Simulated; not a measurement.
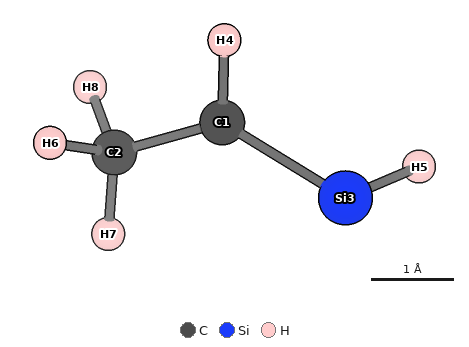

Figure 1. The structure as given in the input (ball-and-stick view, seen at a tilt; atoms are numbered from 1 in the order of the input).

Geometry relaxation, with input and output: C$_{2}$H$_{5}$Si (charge +1) (part 1 of 2)

The run: geometry relaxation of C$_{2}$H$_{5}$Si, charge +1. Method and program: RKS PBE0-D4/def2-TZVP.

Figures and captions count atoms from 1; the log counts them from 0 in places.

Output
```
Functional definition: PBE0
  name "PBE0"
  cite "Adamo & Barone, J. Chem. Phys. 110, 6158 (1999) doi:10.1063/1.478522"
  cite "Perdew, Burke & Ernzerhof, Phys. Rev. Lett. 77, 3865 (1996) doi:10.1103/PhysRevLett.77.3865"
  parent pbe
  parameter a = 0.25
  parameter kappa = 0.804
  parameter beta = 0.06672455060314922
  exchange = (1 - a)*pbe_x(kappa = kappa, mu = beta*pi^2/3) + a*exact_x
  correlation = pbe_c(beta = beta)
848 factors; their error is unknown
mean field evaluation 1: about -9987.5500 eV, gradient 1.0e2 eV
mean field evaluation 2: about -9770.6653 eV, gradient 2.1e2 eV
mean field evaluation 4: about -10015.7631 eV, gradient 2.0e1 eV
mean field evaluation 8: about -10017.3148 eV, gradient 1.7e-1 eV
mean field evaluation 16: about -10017.3377 eV, gradient 5.0e-3 eV
mean field -10017.33769042 eV, -368.1303701276 hartree, gradient 3.2e-5 eV, S^2 0.000000; 0 other end points of the search recorded, 0 dependent functions left out
the calculation of the forces begins
reference -10017.33771898 eV, -368.1303711770 hartree; 15, 15 occupied and 114, 114 virtual orbitals, 848 factors
relax step   1: F+E_penalty+E_count = -10017.42857628 eV  Δ(F+E_penalty+E_count) = +0.000e0 eV  max|allowed force component| = 5.669e-1 eV/Å  Δτ_max = 0.0000 Å  (30 SCF iters, accepted)
these checks for a lower state are left out or cut short: starts, cluster_reference, orbital_swaps, neighbouring_geometries, increment
848 factors; their error is unknown
mean field -10017.36514136 eV, -368.1313789311 hartree, gradient 1.3e-5 eV, S^2 0.000000; 0 other end points of the search recorded, 0 dependent functions left out
[... from here on the field's lines of each further geometry are left out, up to the last ...]
relax step   2: F+E_penalty+E_count = -10017.45652067 eV  Δ(F+E_penalty+E_count) = -2.794e-2 eV  max|allowed force component| = 1.886e-1 eV/Å  Δτ_max = 0.0538 Å  (33 SCF iters, accepted)
relax step   3: F+E_penalty+E_count = -10017.45885013 eV  Δ(F+E_penalty+E_count) = -2.329e-3 eV  max|allowed force component| = 2.702e-1 eV/Å  Δτ_max = 0.0460 Å  (32 SCF iters, accepted)
relax step   4: F+E_penalty+E_count = -10017.46308758 eV  Δ(F+E_penalty+E_count) = -4.237e-3 eV  max|allowed force component| = 5.806e-2 eV/Å  Δτ_max = 0.0179 Å  (32 SCF iters, accepted)
relax step   5: F+E_penalty+E_count = -10017.46394651 eV  Δ(F+E_penalty+E_count) = -8.589e-4 eV  max|allowed force component| = 5.667e-2 eV/Å  Δτ_max = 0.0140 Å  (32 SCF iters, accepted)
relax step   6: F+E_penalty+E_count = -10017.46787735 eV  Δ(F+E_penalty+E_count) = -3.931e-3 eV  max|allowed force component| = 1.412e-1 eV/Å  Δτ_max = 0.1008 Å  (30 SCF iters, accepted)
relax step   7: F+E_penalty+E_count = -10017.47224606 eV  Δ(F+E_penalty+E_count) = -4.369e-3 eV  max|allowed force component| = 1.813e-1 eV/Å  Δτ_max = 0.1103 Å  (31 SCF iters, accepted)
relax step   8: F+E_penalty+E_count = -10017.48023779 eV  Δ(F+E_penalty+E_count) = -7.992e-3 eV  max|allowed force component| = 1.766e-1 eV/Å  Δτ_max = 0.0908 Å  (31 SCF iters, accepted)
relax step   9: F+E_penalty+E_count = -10017.50277655 eV  Δ(F+E_penalty+E_count) = -2.254e-2 eV  max|allowed force component| = 2.457e-1 eV/Å  Δτ_max = 0.1357 Å  (31 SCF iters, accepted)
relax step  10: F+E_penalty+E_count = -10017.58354691 eV  Δ(F+E_penalty+E_count) = -8.077e-2 eV  max|allowed force component| = 5.505e-1 eV/Å  Δτ_max = 0.1948 Å  (31 SCF iters, accepted)
relax step  11: F+E_penalty+E_count = -10017.73903236 eV  Δ(F+E_penalty+E_count) = -1.555e-1 eV  max|allowed force component| = 9.290e-1 eV/Å  Δτ_max = 0.1949 Å  (30 SCF iters, accepted)
relax step  12: F+E_penalty+E_count = -10017.98572395 eV  Δ(F+E_penalty+E_count) = -2.467e-1 eV  max|allowed force component| = 1.737e0 eV/Å  Δτ_max = 0.1934 Å  (30 SCF iters, accepted)
relax step  13: F+E_penalty+E_count = -10018.22771626 eV  Δ(F+E_penalty+E_count) = -2.420e-1 eV  max|allowed force component| = 2.039e0 eV/Å  Δτ_max = 0.1381 Å  (30 SCF iters, accepted)
relax step  14: F+E_penalty+E_count = -10018.50764354 eV  Δ(F+E_penalty+E_count) = -2.799e-1 eV  max|allowed force component| = 1.726e0 eV/Å  Δτ_max = 0.1950 Å  (35 SCF iters, accepted)
relax step  15: F+E_penalty+E_count = -10018.62058210 eV  Δ(F+E_penalty+E_count) = -1.129e-1 eV  max|allowed force component| = 5.064e-1 eV/Å  Δτ_max = 0.0921 Å  (30 SCF iters, accepted)
relax step  16: F+E_penalty+E_count = -10018.65802317 eV  Δ(F+E_penalty+E_count) = -3.744e-2 eV  max|allowed force component| = 6.678e-1 eV/Å  Δτ_max = 0.2000 Å  (35 SCF iters, accepted)
relax step  17: F+E_penalty+E_count = -10018.69681496 eV  Δ(F+E_penalty+E_count) = -3.879e-2 eV  max|allowed force component| = 1.337e-1 eV/Å  Δτ_max = 0.0793 Å  (30 SCF iters, accepted)
relax step  18: F+E_penalty+E_count = -10018.69560121 eV  Δ(F+E_penalty+E_count) = +1.214e-3 eV  max|allowed force component| = 2.197e-1 eV/Å  Δτ_max = 0.1126 Å  (30 SCF iters, rejected (line search))
relax step  19: F+E_penalty+E_count = -10018.70371604 eV  Δ(F+E_penalty+E_count) = -6.901e-3 eV  max|allowed force component| = 2.910e-2 eV/Å  Δτ_max = 0.0549 Å  (30 SCF iters, accepted)
relax step  20: F+E_penalty+E_count = -10018.70678382 eV  Δ(F+E_penalty+E_count) = -3.068e-3 eV  max|allowed force component| = 1.704e-1 eV/Å  Δτ_max = 0.0888 Å  (31 SCF iters, accepted)
relax step  21: F+E_penalty+E_count = -10018.70830953 eV  Δ(F+E_penalty+E_count) = -1.526e-3 eV  max|allowed force component| = 1.044e-1 eV/Å  Δτ_max = 0.0506 Å  (30 SCF iters, accepted)
relax step  22: F+E_penalty+E_count = -10018.71080604 eV  Δ(F+E_penalty+E_count) = -2.497e-3 eV  max|allowed force component| = 9.031e-2 eV/Å  Δτ_max = 0.0717 Å  (30 SCF iters, accepted)
relax step  23: F+E_penalty+E_count = -10018.71466396 eV  Δ(F+E_penalty+E_count) = -3.858e-3 eV  max|allowed force component| = 2.345e-1 eV/Å  Δτ_max = 0.0907 Å  (31 SCF iters, accepted)
relax step  24: F+E_penalty+E_count = -10018.72279550 eV  Δ(F+E_penalty+E_count) = -8.132e-3 eV  max|allowed force component| = 3.226e-1 eV/Å  Δτ_max = 0.0831 Å  (30 SCF iters, accepted)
relax step  25: F+E_penalty+E_count = -10018.74650844 eV  Δ(F+E_penalty+E_count) = -2.371e-2 eV  max|allowed force component| = 5.502e-1 eV/Å  Δτ_max = 0.1455 Å  (35 SCF iters, accepted)
relax step  26: F+E_penalty+E_count = -10018.77952562 eV  Δ(F+E_penalty+E_count) = -3.302e-2 eV  max|allowed force component| = 5.143e-1 eV/Å  Δτ_max = 0.1129 Å  (30 SCF iters, accepted)
relax step  27: F+E_penalty+E_count = -10018.81528594 eV  Δ(F+E_penalty+E_count) = -3.576e-2 eV  max|allowed force component| = 3.082e-1 eV/Å  Δτ_max = 0.1943 Å  (34 SCF iters, accepted)
relax step  28: F+E_penalty+E_count = -10018.82162868 eV  Δ(F+E_penalty+E_count) = -6.343e-3 eV  max|allowed force component| = 4.460e-1 eV/Å  Δτ_max = 0.1566 Å  (29 SCF iters, accepted)
relax step  29: F+E_penalty+E_count = -10018.86390895 eV  Δ(F+E_penalty+E_count) = -4.228e-2 eV  max|allowed force component| = 3.653e-1 eV/Å  Δτ_max = 0.1056 Å  (29 SCF iters, accepted)
relax step  30: F+E_penalty+E_count = -10018.88726783 eV  Δ(F+E_penalty+E_count) = -2.336e-2 eV  max|allowed force component| = 4.525e-1 eV/Å  Δτ_max = 0.1471 Å  (28 SCF iters, accepted)
relax step  31: F+E_penalty+E_count = -10018.90445067 eV  Δ(F+E_penalty+E_count) = -1.718e-2 eV  max|allowed force component| = 1.289e-1 eV/Å  Δτ_max = 0.0428 Å  (29 SCF iters, accepted)
relax step  32: F+E_penalty+E_count = -10018.90902174 eV  Δ(F+E_penalty+E_count) = -4.571e-3 eV  max|allowed force component| = 1.176e-1 eV/Å  Δτ_max = 0.0436 Å  (28 SCF iters, accepted)
relax step  33: F+E_penalty+E_count = -10018.91064313 eV  Δ(F+E_penalty+E_count) = -1.621e-3 eV  max|allowed force component| = 8.653e-2 eV/Å  Δτ_max = 0.0219 Å  (30 SCF iters, accepted)
relax step  34: F+E_penalty+E_count = -10018.91181941 eV  Δ(F+E_penalty+E_count) = -1.176e-3 eV  max|allowed force component| = 6.033e-2 eV/Å  Δτ_max = 0.0320 Å  (29 SCF iters, accepted)
relax step  35: F+E_penalty+E_count = -10018.91141310 eV  Δ(F+E_penalty+E_count) = +4.063e-4 eV  max|allowed force component| = 7.772e-2 eV/Å  Δτ_max = 0.0124 Å  (29 SCF iters, rejected (line search))
relax step  36: F+E_penalty+E_count = -10018.91198420 eV  Δ(F+E_penalty+E_count) = -1.648e-4 eV  max|allowed force component| = 1.392e-2 eV/Å  Δτ_max = 0.0060 Å  (30 SCF iters, accepted)
relax step  37: F+E_penalty+E_count = -10018.91201638 eV  Δ(F+E_penalty+E_count) = -3.218e-5 eV  max|allowed force component| = 6.839e-3 eV/Å  Δτ_max = 0.0045 Å  (31 SCF iters, accepted)
the calculation of the forces begins
reference -10018.81816518 eV, -368.1847765715 hartree; 15, 15 occupied and 114, 114 virtual orbitals, 848 factors
relax step  38: F+E_penalty+E_count = -10018.91201990 eV  Δ(F+E_penalty+E_count) = -3.517e-6 eV  max|allowed force component| = 3.957e-3 eV/Å  Δτ_max = 0.0027 Å  (31 SCF iters, accepted)
848 factors; their error is unknown
mean field evaluation 288: about -10018.8181 eV, gradient 4.5e-3 eV
```

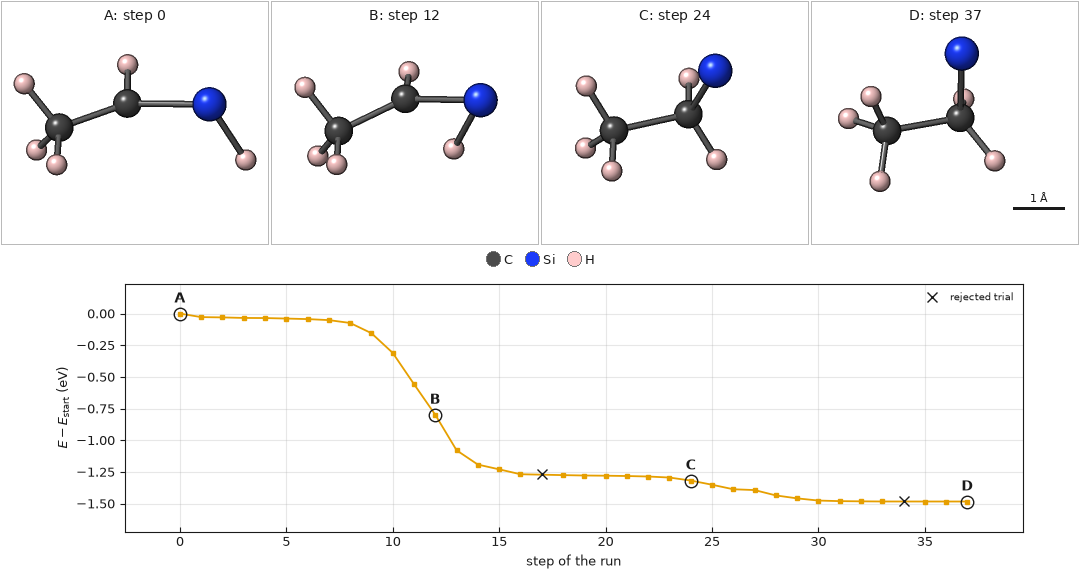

Figure 2. Frames of the relaxation (ball-and-stick view, seen at a tilt) above the curves, on which the letters mark them (the first geometry is step 0 here and step 1 in the log).

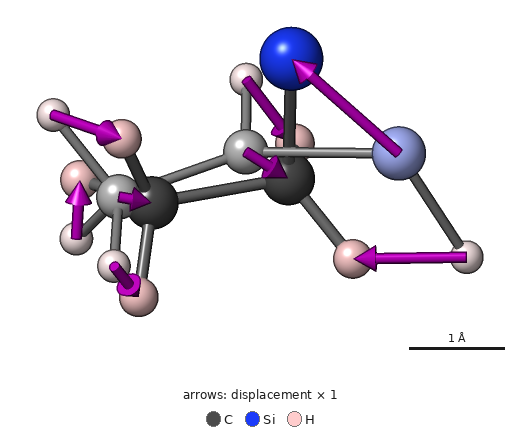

Figure 3. Start (faint) and end (solid) with the displacements as pink arrows, at true length (ball-and-stick view, seen at a tilt). The two geometries are laid on each other by the best rigid fit. The energy falls by 1.483 eV in 37 geometry steps. Largest force component: 0.57 eV/Å at the start, 0.004 eV/Å at the end. The line search rejected the trial steps at points 17, 34 (counted from 0) and went back. Si3 moves most after the best rigid fit: 1.54 Å. By element the largest moves are Si 1.54 Å, H 1.20 Å, C 0.56 Å. Among the contacts that change: C1–H5 2.577 → 1.092 Å, Si3–H5 1.523 → 2.502 Å, C1–C2 1.463 → 1.538 Å, C2–H6 1.119 → 1.153 Å. New bonds form: C1–H5 (2.58 → 1.09 Å). Bonds break: Si3–H5 (1.52 → 2.50 Å). Among the angles that change: C2–C1–Si3 134.5° → 84.4°, H6–C2–H7 110.6° → 101.5°, Si3–C1–H4 109.7° → 116.2°. (Atoms are counted from 1 in the order of the input.)

```
mean field -10018.81813854 eV, -368.1847755923 hartree, gradient 2.4e-5 eV, S^2 0.000000; 1 other end points of the search recorded, 0 dependent functions left out
the calculation of the forces begins
reference -10018.81816518 eV, -368.1847765715 hartree; 15, 15 occupied and 114, 114 virtual orbitals, 848 factors
Total energy: -10018.91204654 eV, -368.1882266480 hartree
Atom 0 at    -0.225561     0.479469    -0.722004 Å, force     0.002383    -0.001175    -0.000766 eV/Å
Atom 1 at     0.201452    -0.507501     0.377614 Å, force    -0.000227     0.000521     0.003957 eV/Å
Atom 2 at     0.020437     1.742947     0.566654 Å, force     0.000397    -0.000117     0.000926 eV/Å
Atom 3 at    -1.249631     0.346884    -1.076987 Å, force     0.000480    -0.000895     0.000248 eV/Å
Atom 4 at     0.452410     0.525737    -1.576751 Å, force    -0.001151     0.000194     0.000066 eV/Å
Atom 5 at     0.444553    -0.001389     1.384723 Å, force    -0.000688    -0.000264    -0.002219 eV/Å
Atom 6 at     1.138832    -1.016902     0.158553 Å, force    -0.001528     0.001291    -0.001320 eV/Å
Atom 7 at    -0.589530    -1.198056     0.666739 Å, force     0.000335     0.000445    -0.000892 eV/Å
Dipole moment:     0.002223     0.124009     0.051860 e Å
```

Trajectory as extended XYZ (Å, eV, eV/Å), 26 of the 38 frames kept, from step=1 to step=38
```
8
Properties=species:S:1:pos:R:3:forces:R:3 step=1 energy=-10017.42858
C    -0.2951    0.3882   -0.1914   -0.3421  -0.0012  -0.0089
C     0.1276   -0.7240    0.6597   -0.0014  -0.2499   0.1793
Si    0.5071    1.8880   -0.8087   -0.0306  -0.2672  -0.1319
H    -1.4087    0.4922   -0.2788    0.5583  -0.0840   0.0699
H     0.7451    1.5097   -2.2650   -0.0828   0.0048   0.3285
H    -0.3893   -0.6845    1.6518    0.2526   0.0558  -0.4796
H     1.2172   -0.8426    0.7943   -0.5669   0.0966  -0.0942
H    -0.3110   -1.6558    0.2166    0.2129   0.4449   0.1368
8
Properties=species:S:1:pos:R:3:forces:R:3 step=2 energy=-10017.45652
C    -0.2962    0.3814   -0.2024   -0.1613   0.1886   0.1564
C     0.1264   -0.7195    0.6498    0.0145  -0.1625  -0.0101
Si    0.5092    1.8822   -0.7903    0.0056  -0.1102  -0.0598
H    -1.3974    0.4879   -0.2749    0.1675  -0.0803  -0.0367
H     0.7324    1.4754   -2.2255   -0.0164  -0.0019   0.0650
H    -0.3819   -0.6650    1.6317    0.0664   0.0224  -0.1592
H     1.2046   -0.8286    0.7796   -0.1522   0.0180  -0.0227
H    -0.3042   -1.6427    0.2107    0.0760   0.1257   0.0672
8
Properties=species:S:1:pos:R:3:forces:R:3 step=4 energy=-10017.46309
C    -0.3032    0.3994   -0.1845   -0.0581   0.0363  -0.0388
C     0.1270   -0.7140    0.6431    0.0152  -0.0117  -0.0448
Si    0.5098    1.8870   -0.7835    0.0386   0.0544   0.0464
H    -1.3984    0.4828   -0.2819    0.0009  -0.0199   0.0093
H     0.7297    1.4304   -2.1990   -0.0089  -0.0395  -0.0245
H    -0.3739   -0.6696    1.6226   -0.0208   0.0008   0.0328
H     1.2008   -0.8175    0.7667    0.0413   0.0000   0.0168
H    -0.2990   -1.6273    0.1950   -0.0082  -0.0205   0.0029
8
Properties=species:S:1:pos:R:3:forces:R:3 step=5 energy=-10017.46395
C    -0.3050    0.4022   -0.1851   -0.0525   0.0228   0.0040
C     0.1275   -0.7128    0.6400    0.0216  -0.0098  -0.0402
Si    0.5112    1.8899   -0.7798    0.0478   0.0567   0.0203
H    -1.4001    0.4841   -0.2809   -0.0075  -0.0245  -0.0024
H     0.7282    1.4182   -2.1923   -0.0101  -0.0301  -0.0151
H    -0.3739   -0.6698    1.6199   -0.0152   0.0025   0.0196
H     1.2020   -0.8139    0.7649    0.0208  -0.0003   0.0106
H    -0.2970   -1.6267    0.1918   -0.0049  -0.0173   0.0033
8
Properties=species:S:1:pos:R:3:forces:R:3 step=7 energy=-10017.47225
C    -0.3267    0.4522   -0.1715    0.0257  -0.1278   0.1599
C     0.1351   -0.6930    0.6017    0.0211   0.0415  -0.0339
Si    0.5410    1.9345   -0.7329    0.0760   0.0259  -0.1813
H    -1.4188    0.4906   -0.2917   -0.0328  -0.0052  -0.0597
H     0.6889    1.2385   -2.0893   -0.0504   0.0464   0.1697
H    -0.3693   -0.6777    1.5852    0.0154   0.0223  -0.0393
H     1.2136   -0.7672    0.7373   -0.0683  -0.0047  -0.0149
H    -0.2709   -1.6068    0.1397    0.0132   0.0016  -0.0004
8
Properties=species:S:1:pos:R:3:forces:R:3 step=8 energy=-10017.48024
C    -0.3282    0.4706   -0.1650    0.0519  -0.1027   0.1319
C     0.1387   -0.6855    0.5889    0.0039   0.0207  -0.0737
Si    0.5538    1.9517   -0.7177    0.0599   0.0417  -0.1503
H    -1.4175    0.4932   -0.3079   -0.0320   0.0072  -0.0670
H     0.6589    1.1693   -2.0388   -0.0653   0.0189   0.1766
H    -0.3674   -0.6780    1.5712    0.0041   0.0312  -0.0159
H     1.2162   -0.7538    0.7287   -0.0359  -0.0038  -0.0036
H    -0.2615   -1.5963    0.1191    0.0134  -0.0132   0.0019
```

Cost: the PBE0-D4/def2-TZVP run behind this (8 atoms in its input) took 26 s on 2 threads of AMD EPYC 9B45. The command was `dft run in.yaml --threads 2 --pin off --events-out ev --progress --plain --max-ram 4352MiB`. The host was shared, so the time is rough. The program was a development build.
